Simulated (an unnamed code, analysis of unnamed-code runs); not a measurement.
# Migration in CsBr (Pm-3m): F_i hop between interstitial places, charge 0

Wanted: path and barrier of a jump of F in CsBr (Pm-3m) at charge 0. The case: F_i hop between interstitial places, in a cell of 32 host atoms with 1 F put in.

Main program and level: unnamed code; plane-wave PAW DFT, PBE; nudged elastic band between two relaxed defect structures.

### 1. The starting structure

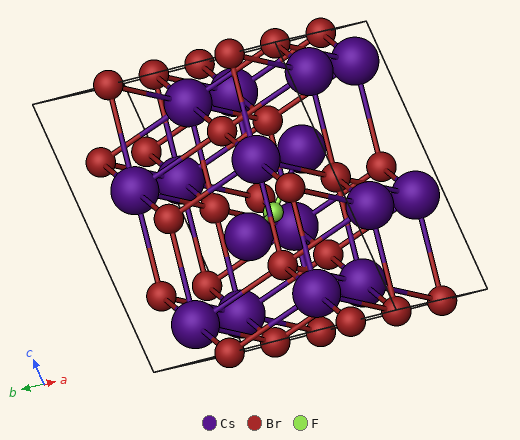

The cell as given, from a free direction (caesium purple, bromine red, fluorine green). Some periodic images of atoms are drawn too.

The cell holds 33 atoms: 16 Cs, 16 Br and 1 F. Cell: a = 12.407 Å, b = 12.407 Å, c = 12.407 Å, α = 60.0°, β = 60.0°, γ = 60.0°. It derives from CsBr (space group Pm-3m). Nearest the centre at fractional (0.625, 0.438, 0.625): F33 at 0.78 Å, Br31 at 2.33 Å, Cs29 at 2.33 Å, Cs22 at 2.33 Å, Br8 at 3.20 Å, Br20 at 3.20 Å, Br23 at 3.88 Å, Cs14 at 4.45 Å.

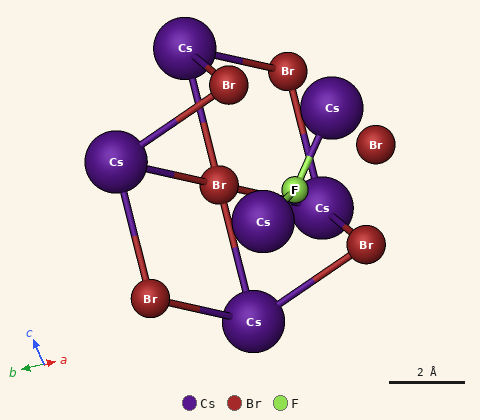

The atoms within 5 Å of the centre. Bonds to atoms that aren't drawn are left out.

The cell's shortest repeat is 12.4 Å.

### 2. Relaxation of the start point, charge 0

The ends come first: from an unrelaxed start the top is counted from too high an energy, and the barrier comes out too low. Small random displacements break the symmetry of the ideal sites, so that the defect can distort if it gains by it. The cell holds an odd number of electrons, so the run is spin-polarised with the moment held at 1 μB.

q0_M1.start/input.yaml reads:

```yaml
crystal:
  lattice:
    - [0.0, 8.77293636, 8.77293636]
    - [8.77293636, 0.0, 8.77293636]
    - [8.77293636, 8.77293636, 0.0]
  atoms:
    - { symbol: Cs, position: [0.0, 0.0, 0.0] }
    - { symbol: Cs, position: [0.25, 0.25, 0.25] }
    - { symbol: Br, position: [0.125, 0.125, 0.125] }
    - { symbol: Br, position: [0.375, 0.375, 0.375] }
    - { symbol: Cs, position: [0.0, 0.0, 0.5] }
    - { symbol: Cs, position: [0.25, 0.25, 0.75] }
    - { symbol: Br, position: [0.125, 0.125, 0.625] }
    - { symbol: Br, position: [0.375, 0.375, 0.875] }
    - { symbol: Cs, position: [0.0, 0.5, 0.0] }
    - { symbol: Cs, position: [0.25, 0.75, 0.25] }
    - { symbol: Br, position: [0.125, 0.625, 0.125] }
    - { symbol: Br, position: [0.375, 0.875, 0.375] }
    - { symbol: Cs, position: [0.0, 0.5, 0.5] }
    - { symbol: Cs, position: [0.25, 0.75, 0.75] }
    - { symbol: Br, position: [0.125, 0.625, 0.625] }
    - { symbol: Br, position: [0.375, 0.875, 0.875] }
    - { symbol: Cs, position: [0.5, 0.0, 0.0] }
    - { symbol: Cs, position: [0.75, 0.25, 0.25] }
    - { symbol: Br, position: [0.625, 0.125, 0.125] }
    - { symbol: Br, position: [0.875, 0.375, 0.375] }
    - { symbol: Cs, position: [0.5, 0.0, 0.5] }
    - { symbol: Cs, position: [0.75, 0.25, 0.75] }
    - { symbol: Br, position: [0.625, 0.125, 0.625] }
    - { symbol: Br, position: [0.875, 0.375, 0.875] }
    - { symbol: Cs, position: [0.5, 0.5, 0.0] }
    - { symbol: Cs, position: [0.75, 0.75, 0.25] }
    - { symbol: Br, position: [0.625, 0.625, 0.125] }
    - { symbol: Br, position: [0.875, 0.875, 0.375] }
    - { symbol: Cs, position: [0.5, 0.5, 0.5] }
    - { symbol: Cs, position: [0.75, 0.75, 0.75] }
    - { symbol: Br, position: [0.625, 0.625, 0.625] }
    - { symbol: Br, position: [0.875, 0.875, 0.875] }
    - { symbol: F, position: [0.6875, 0.4375, 0.5625] }
basis:
  ecutwfc: 420
  xc_grid: 2
hamiltonian:
  xc: pbe
kpoints:
  mp_grid: { grid: [1, 1, 1] }
magnetization:
  spin_polarized: true
  initial_magnetization: 1
  spin_locking: { lock_magnetization: hard }
scf:
  occupations: { method: fixed }
  max_iter: 60
output:
  forces: true
relax:
  f_tol: 0.015
  max_steps: 70
  random_displacement: { amplitude: 0.03, seed: 7664 }
```

Run with:

```console
$ dft run input.yaml --threads 4 --pin off --max-ram 7536MiB --backend cpu --events-out ev --progress --plain --runs-dir out
```

Numbers of over 12 decimals in the logs are rounded to 6 here.

Log:

```text
[... repeated set-up lines and file paths are left out, and long positions are rounded to six places ...]
The last accepted step is kept in <dir> (removed where the run ends without a failure and the disk answers)
Engine: dft, aarch64-unknown-linux-gnu
Pseudopotentials: kind: paw
Pseudopotential: Cs, paw, valence charge 9, recommended cutoff 420 eV (normal), Cs.paw
Pseudopotential: Br, paw, valence charge 7, recommended cutoff 420 eV (normal), Br.paw
Pseudopotential: F, paw, valence charge 7, recommended cutoff 420 eV (normal), F.paw
Functional definition: PBE
  parameter kappa = 0.804
  parameter beta = 0.066725
  exchange = pbe_x(kappa = kappa, mu = beta*pi^2/3)
  correlation = pbe_c(beta = beta)
Crystal: 33 atoms, lattice volume = 1350.408 Å³
Basis set: ecut = 420 eV, 26469 PW (Γ), exchange–correlation on 180×180×180 points (8 copies of the dense FFT grid, shifted against one another)
Bands: 165, of which v1, the nominal top of the filled ones, is band 132 counted from 1 (131 counted from 0)
Symmetry: 1 space group operations
k-points: 1
Non-local potential: Cs, projectors of the file, l = 0: 3, l = 1: 2, l = 2: 2, l = 3: 2
Non-local potential: Br, projectors of the file, l = 0: 2, l = 1: 2, l = 2: 2
Non-local potential: F, projectors of the file, l = 0: 2, l = 1: 2, l = 2: 1
PAW form: soft (Blöchl's): semilocal exchange-correlation on the pseudo side does not see the compensation charge
PAW one-centre angular grid: Cs, 194 points (default); XC on 64 Gauss nodes
PAW one-centre angular grid: Br, 110 points (default); XC on 64 Gauss nodes
PAW one-centre angular grid: F, 110 points (default); XC on 64 Gauss nodes
Initial density: superposition of atomic densities (chi_scale 0.1, normalization cell, long waves kept (reshape's long-wave potential 0.27 eV rms))
Starting moments: Σ|m| = 1 μB on 33 of 33 sites
Initial wavefunctions: pseudopotential atomic-orbital guess
Functional: x = pbe(κ = 0.804, μ = 0.219515), c = pbe(β = 0.066725)
SCF iter   1: F=—  HF=-136173.796876 eV  |F-HF|=—  |Δ(HF+E_count)|=         —  Δρ=6.37e-2 (↑6.37e-2 ↓6.31e-2)  dr2=4.33e2  dr2_m=7.53e-3  M=1.000 μB ∫|m|=1.007 μB  β_m=0.30  ethr=3.10e-3  ⟨swp⟩=7.0  Hψ=1155  notcnv=0  defer=60
preconditioner: auto → Resta (q_TF=auto, 2.077 Å⁻¹)  ε∞=3.1  [insulator: Δε(μ)=0.005 eV  Ē_g=9.996 eV  n_scr=180 (ndim 8)  ℏωp=14.4 eV  f_vac=0.000  ε∞_Penn≈3.1]
spin=Collinear: Resta preconditioning applied to the charge; magnetization (m = ρ↑ − ρ↓) channel mixes plain (no charge-response kernel on spin).
SCF iter   2: F=—  HF=-136136.493659 eV  |F-HF|=—  |Δ(HF+E_count)|=    3.73e1  Δρ=2.86e-2 (↑2.82e-2 ↓2.86e-2)  dr2=3.40e1  dr2_m=5.03e-2  M=1.000 μB ∫|m|=1.036 μB  β_m=0.27  ethr=3.10e-3  ⟨swp⟩=5.0  Hψ=1667  notcnv=0  defer=63
SCF iter   3: F=—  HF=-136128.591317 eV  |F-HF|=—  |Δ(HF+E_count)|=    7.90e0  Δρ=1.51e-2 (↑1.51e-2 ↓1.47e-2)  dr2=1.20e1  dr2_m=7.90e-2  M=1.000 μB ∫|m|=1.041 μB  β_m=0.64  ethr=3.10e-3  ⟨swp⟩=3.0  Hψ=670  notcnv=0  defer=60
SCF iter   4: F=—  HF=-136126.110516 eV  |F-HF|=—  |Δ(HF+E_count)|=    2.48e0  Δρ=1.65e-2 (↑5.42e-3 ↓1.65e-2)  dr2=5.71e0  dr2_m=4.76e-1  M=1.000 μB ∫|m|=1.088 μB  β_m=0.64  ethr=3.10e-3  ⟨swp⟩=5.0  Hψ=847  notcnv=0  defer=62
SCF iter   5: F=—  HF=-136125.232812 eV  |F-HF|=—  |Δ(HF+E_count)|=   8.78e-1  Δρ=2.98e-3 (↑1.42e-3 ↓2.98e-3)  dr2=4.17e-1  dr2_m=1.45e-2  M=1.000 μB ∫|m|=1.082 μB  β_m=0.72  ethr=2.17e-3  ⟨swp⟩=3.5  Hψ=624  notcnv=0  defer=59
SCF iter   6: F=—  HF=-136125.195984 eV  |F-HF|=—  |Δ(HF+E_count)|=   3.68e-2  Δρ=9.08e-4 (↑9.08e-4 ↓8.77e-4)  dr2=9.69e-2  dr2_m=6.32e-4  M=1.000 μB ∫|m|=1.096 μB  β_m=0.80  ethr=1.58e-4  ⟨swp⟩=4.5  Hψ=599  notcnv=0  defer=64
SCF iter   7: F=—  HF=-136125.186715 eV  |F-HF|=—  |Δ(HF+E_count)|=   9.27e-3  Δρ=6.51e-4 (↑6.22e-4 ↓6.51e-4)  dr2=3.91e-2  dr2_m=1.45e-3  M=1.000 μB ∫|m|=1.098 μB  β_m=0.74  ethr=3.69e-5  ⟨swp⟩=4.5  Hψ=427  notcnv=0  defer=63
SCF iter   8: F=—  HF=-136125.181978 eV  |F-HF|=—  |Δ(HF+E_count)|=   4.74e-3  Δρ=4.44e-4 (↑4.14e-4 ↓4.44e-4)  dr2=1.39e-2  dr2_m=1.09e-3  M=1.000 μB ∫|m|=1.098 μB  β_m=0.69  ethr=1.49e-5  ⟨swp⟩=3.0  Hψ=549  notcnv=0  defer=63
SCF iter   9: F=—  HF=-136125.179670 eV  |F-HF|=—  |Δ(HF+E_count)|=   2.31e-3  Δρ=1.59e-4 (↑1.59e-4 ↓7.42e-5)  dr2=8.79e-4  dr2_m=1.04e-4  M=1.000 μB ∫|m|=1.096 μB  β_m=0.85  ethr=5.28e-6  ⟨swp⟩=3.5  Hψ=530  notcnv=0  defer=63
SCF iter  10: F=—  HF=-136125.180345 eV  |F-HF|=—  |Δ(HF+E_count)|=   6.75e-4  Δρ=2.01e-5 (↑9.64e-6 ↓2.01e-5)  dr2=1.01e-5  dr2_m=9.08e-7  M=1.000 μB ∫|m|=1.096 μB  β_m=0.88  ethr=3.34e-7  ⟨swp⟩=2.5  Hψ=606  notcnv=0  defer=63
SCF iter  11: F=—  HF=-136125.180346 eV  |F-HF|=—  |Δ(HF+E_count)|=   1.45e-6  Δρ=8.24e-6 (↑4.13e-6 ↓8.24e-6)  dr2=1.80e-6  dr2_m=1.25e-7  M=1.000 μB ∫|m|=1.096 μB  β_m=0.93  ethr=2.14e-9  ⟨swp⟩=5.0  Hψ=1167  notcnv=0
SCF iter  12: F=-136125.180346 eV  HF=-136125.180346 eV  |F-HF|=1.11e-9  |Δ(HF+E_count)|=   1.21e-7  Δρ=1.43e-6 (↑8.08e-7 ↓1.43e-6)  dr2=1.03e-7  dr2_m=4.71e-9  M=1.000 μB ∫|m|=1.096 μB  ethr=6.83e-10  ⟨swp⟩=4.0  Hψ=915  notcnv=0
SCF 1 converged in 12 iterations: F = -136125.180346 eV  dr2 = 1.03e-7
  greatest PAW one-centre occupation: 0.939 electrons in one spin orbital (limit 2), on the F atom at site 32 (counted from 0), in its partial waves of l = 0
relax step   1: F+E_penalty+E_count = -136125.18034631 eV  Δ(F+E_penalty+E_count) = +0.000e0 eV  max|allowed force component| = 1.243e0 eV/Å  Δτ_max = 0.0000 Å  (12 SCF iters, dr2 threshold 5.63e-6 eV, accepted)
[... the SCF cycles and remarks between the steps are left out from here to the last step ...]
relax step   2: F+E_penalty+E_count = -136125.70603419 eV  Δ(F+E_penalty+E_count) = -5.257e-1 eV  max|allowed force component| = 3.951e-1 eV/Å  Δτ_max = 0.1913 Å  (7 SCF iters, dr2 threshold 9.66e-5 eV, accepted)
relax step   3: F+E_penalty+E_count = -136125.85901364 eV  Δ(F+E_penalty+E_count) = -1.530e-1 eV  max|allowed force component| = 3.709e-1 eV/Å  Δτ_max = 0.1901 Å  (8 SCF iters, dr2 threshold 9.76e-6 eV, accepted)
relax step   4: F+E_penalty+E_count = -136125.97405294 eV  Δ(F+E_penalty+E_count) = -1.150e-1 eV  max|allowed force component| = 3.102e-1 eV/Å  Δτ_max = 0.1951 Å  (8 SCF iters, dr2 threshold 1.39e-5 eV, accepted)
relax step   5: F+E_penalty+E_count = -136126.06238897 eV  Δ(F+E_penalty+E_count) = -8.834e-2 eV  max|allowed force component| = 2.233e-1 eV/Å  Δτ_max = 0.2000 Å  (8 SCF iters, dr2 threshold 6.73e-5 eV, accepted)
[...]
relax step  11: F+E_penalty+E_count = -136126.12430235 eV  Δ(F+E_penalty+E_count) = -1.585e-5 eV  max|allowed force component| = 2.958e-3 eV/Å  Δτ_max = 0.0019 Å  (6 SCF iters, accepted)
relax step  12: F+E_penalty+E_count = -136126.12431435 eV  Δ(F+E_penalty+E_count) = -1.200e-5 eV  max|allowed force component| = 2.863e-3 eV/Å  Δτ_max = 0.0031 Å  (7 SCF iters, accepted)
relax step  13: F+E_penalty+E_count = -136126.12518026 eV  Δ(F+E_penalty+E_count) = -8.659e-4 eV  max|allowed force component| = 1.991e-2 eV/Å  Δτ_max = 0.1505 Å  (10 SCF iters, accepted)
relax step  14: F+E_penalty+E_count = -136126.12713016 eV  Δ(F+E_penalty+E_count) = -1.950e-3 eV  max|allowed force component| = 8.595e-2 eV/Å  Δτ_max = 0.1951 Å  (10 SCF iters, dr2 threshold 3.71e-7 eV, accepted)
relax step  15: F+E_penalty+E_count = -136126.12023045 eV  Δ(F+E_penalty+E_count) = +6.900e-3 eV  max|allowed force component| = 1.202e-1 eV/Å  Δτ_max = 0.1953 Å  (8 SCF iters, dr2 threshold 7.39e-6 eV, rejected (line search))
relax step  16: F+E_penalty+E_count = -136126.11480027 eV  Δ(F+E_penalty+E_count) = +1.233e-2 eV  max|allowed force component| = 1.351e-1 eV/Å  Δτ_max = 0.0962 Å  (11 SCF iters, rejected (line search))
relax step  17: F+E_penalty+E_count = -136126.13360203 eV  Δ(F+E_penalty+E_count) = -6.472e-3 eV  max|allowed force component| = 5.199e-2 eV/Å  Δτ_max = 0.0481 Å  (9 SCF iters, accepted)
relax step  18: F+E_penalty+E_count = -136126.13762765 eV  Δ(F+E_penalty+E_count) = -4.026e-3 eV  max|allowed force component| = 1.213e-2 eV/Å  Δτ_max = 0.1000 Å  (9 SCF iters, dr2 threshold 9.89e-7 eV, accepted)
iter 1 solved again at ethr=4.09e-12 eV; its pass at ethr=3.10e-3 eV (dr2=1.08e-8 eV) is discarded
SCF iter   1: F=—  HF=-136126.137628 eV  |F-HF|=—  |Δ(HF+E_count)|=         —  Δρ=6.25e-7 (↑2.48e-7 ↓6.25e-7)  dr2=1.06e-8  dr2_m=1.13e-9  M=1.000 μB ∫|m|=1.097 μB  β_m=0.30  ethr=4.09e-12  ⟨swp⟩=1.0  Hψ=720  notcnv=0  defer=54
SCF iter   2: F=-136126.137628 eV  HF=-136126.137628 eV  |F-HF|=3.03e-9  |Δ(HF+E_count)|=   1.25e-9  Δρ=2.30e-7 (↑1.86e-7 ↓2.30e-7)  dr2=2.94e-9  dr2_m=1.51e-10  M=1.000 μB ∫|m|=1.097 μB  ethr=4.04e-12  ⟨swp⟩=3.0  Hψ=649  notcnv=0
SCF 19 converged in 2 iterations: F = -136126.137628 eV  dr2 = 2.94e-9
relax step  19: F+E_penalty+E_count = -136126.13762765 eV  Δ(F+E_penalty+E_count) = -4.860e-9 eV  max|allowed force component| = 1.214e-2 eV/Å  Δτ_max = 0.0000 Å  (2 SCF iters, accepted)
SCF converged after 2 iterations
Magnetization: 1.0000 μB (132.0000 up, 131.0000 down)
Absolute magnetization: 1.0849 μB (∫|ρ↑−ρ↓|, with the PAW one-centre terms)
Spin contamination: 0.0017 ħ² per cell (⟨S²⟩ above its minimum at these occupations)
Per-site moments (μB) at R_I (Å): [(0.000422895, 1.538865), (0.000147098, 1.487914), (0.021766, 1.543095), [... 30 left out ...]
Free energy (F): -136126.137628 eV
Harris-Foulkes:  -136126.137628 eV  (|F-HF|=3.03e-9)
Internal energy: -136126.137628 eV  (E = F + TS)
E sigma→0 (E₀):  -136126.137628 eV
Fermi energy:    2.891415 (↑ 2.891415, ↓ 2.606838) eV
--- Per-component energies (eV) ---
  E_band       = -1082.012096
  E_kinetic    = 4627.092631
  E_local      = -7913.110637  (includes V_loc(G=0)·N_el)
  E_nonlocal   = 1677.409789
  E_hartree    = 2454.517911
  E_xc         = -7115.043509
  E_vxc        = -3800.696480  (∫ρ·V_xc dr)
  E_paw        = -117212.635423  (= ΣΔE_a)
  E_vpaw       = -581.745197  (= ΣTr[D̂ρ^β])
  E_aug_tail   = 0.002013  (compensation charges beyond the density's cutoff)
  E_ewald      = -12644.370402
  E_smearing   = -0.000000  (= −TS)
  E_closure    = -0.000000  (closes the sum)
  Σ components = -136126.137628   (vs F -136126.137628, Δ=0.00e0)
--- Forces (eV/Å), atoms counted from 1 ---
  atom   1  Cs     0.00231560    -0.00315321    -0.00336336
  atom   2  Cs    -0.00153282     0.00324926     0.00245521
  atom   3  Br    -0.00456928    -0.00012589     0.00206921
  atom   4  Br    -0.00104514     0.00048160    -0.00142017
  atom   5  Cs     0.00030137     0.00025968    -0.00231177
  atom   6  Cs     0.00221125    -0.00270148     0.00392639
  atom   7  Br    -0.00253375     0.00450700    -0.00002433
  atom   8  Br     0.00220416     0.00065570     0.00286899
  atom   9  Cs    -0.00119097    -0.00262503     0.00231304
  atom  10  Cs     0.00263019     0.00251549    -0.00312238
  atom  11  Br    -0.00312267    -0.00043496     0.00474406
  atom  12  Br     0.00268957     0.00229887     0.00025246
  atom  13  Cs    -0.00068298    -0.00895953    -0.00576103
  atom  14  Cs    -0.00034544    -0.00831051    -0.01005725
  atom  15  Br     0.00070427     0.00149813    -0.00083002
  atom  16  Br     0.01214417     0.00039727     0.00210897
  atom  17  Cs     0.00218563     0.00325081     0.00411633
  atom  18  Cs    -0.00005987     0.00009872    -0.00217540
  atom  19  Br     0.00058411     0.00034715    -0.00183349
  atom  20  Br    -0.01011720     0.00020915    -0.00234322
  atom  21  Cs     0.00138243    -0.01176709     0.01052948
  atom  22  Cs     0.00014439    -0.00647048     0.00952738
  atom  23  Br    -0.00209074    -0.00051504    -0.00410903
  atom  24  Br     0.00264803    -0.00256164     0.00008959
  atom  25  Cs    -0.00009759     0.00793982    -0.01044088
  atom  26  Cs     0.00014887     0.00901433    -0.00642115
  atom  27  Br    -0.00255025    -0.00426009     0.00016300
  atom  28  Br     0.00295178     0.00068080    -0.00162911
  atom  29  Cs     0.00046279     0.00559731     0.00973610
  atom  30  Cs     0.00156120     0.01130040     0.01080005
  atom  31  Br    -0.01154392    -0.00047232    -0.00320431
  atom  32  Br    -0.00089919    -0.00166421    -0.00098548
  atom  33  F      0.00513597    -0.00027996    -0.00567237
  max |Σ_I F_I| component: 2.40e-5 eV/Å
--- Relaxed structure (19 steps of the walk, 17 accepted, 0 SCFs on fresh bases) ---
  F+E_penalty+E_count = -136126.13762765 eV   max|allowed force component| = 1.214e-2 eV/Å
  atoms:
    - { symbol: Cs, position: [-0.004427, -0.003746, 0.000584] }
    - { symbol: Cs, position: [0.252579, 0.243862, 0.247892] }
    - { symbol: Br, position: [0.135098, 0.110825, 0.115348] }
    - { symbol: Br, position: [0.372722, 0.373652, 0.377853] }
    - { symbol: Cs, position: [0.002678, -0.006547, 0.497952] }
    - { symbol: Cs, position: [0.249744, 0.250576, 0.746283] }
    - { symbol: Br, position: [0.123187, 0.123040, 0.625490] }
    - { symbol: Br, position: [0.375531, 0.373402, 0.874690] }
    - { symbol: Cs, position: [0.002507, 0.493933, -0.002298] }
    - { symbol: Cs, position: [0.249892, 0.741890, 0.254908] }
    - { symbol: Br, position: [0.123234, 0.621279, 0.127296] }
    - { symbol: Br, position: [0.375739, 0.870473, 0.377560] }
    - { symbol: Cs, position: [-0.011234, 0.496523, 0.500950] }
    - { symbol: Cs, position: [0.232373, 0.750347, 0.754319] }
    - { symbol: Br, position: [0.126203, 0.620082, 0.624037] }
    - { symbol: Br, position: [0.384002, 0.861936, 0.866282] }
    - { symbol: Cs, position: [0.504008, -0.003725, 0.000644] }
    - { symbol: Cs, position: [0.752316, 0.243769, 0.247703] }
    - { symbol: Br, position: [0.626224, 0.120192, 0.123924] }
    - { symbol: Br, position: [0.897671, 0.348608, 0.352610] }
    - { symbol: Cs, position: [0.496144, 0.013725, 0.490758] }
    - { symbol: Cs, position: [0.749515, 0.257388, 0.739933] }
    - { symbol: Br, position: [0.624879, 0.122855, 0.625659] }
    - { symbol: Br, position: [0.872898, 0.373323, 0.874726] }
    - { symbol: Cs, position: [0.496063, 0.486685, 0.018022] }
    - { symbol: Cs, position: [0.749569, 0.735776, 0.261476] }
    - { symbol: Br, position: [0.624802, 0.621400, 0.127150] }
    - { symbol: Br, position: [0.872720, 0.870562, 0.377489] }
    - { symbol: Cs, position: [0.510634, 0.496315, 0.500947] }
    - { symbol: Cs, position: [0.759574, 0.750277, 0.754328] }
    - { symbol: Br, position: [0.576472, 0.669913, 0.673982] }
    - { symbol: Br, position: [0.872632, 0.873627, 0.877886] }
    - { symbol: F, position: [0.721440, 0.525391, 0.529037] }
```

Wall time 3.7 min (4 threads of Arm Neoverse V1, shared host); peak memory 1.8 GiB; 14 min of CPU time.

(Part 1 of 4 ends here.)

[Logs are printed without paths, hosts, clocks, repeated set-up lines and the standing remarks that a program may print on its own settings, such as how far it seeks lower states.]

[Hosts, paths, dates, database ids (printed as entryN), source tags and the programs' standing remarks are cut or masked in the printed files.]
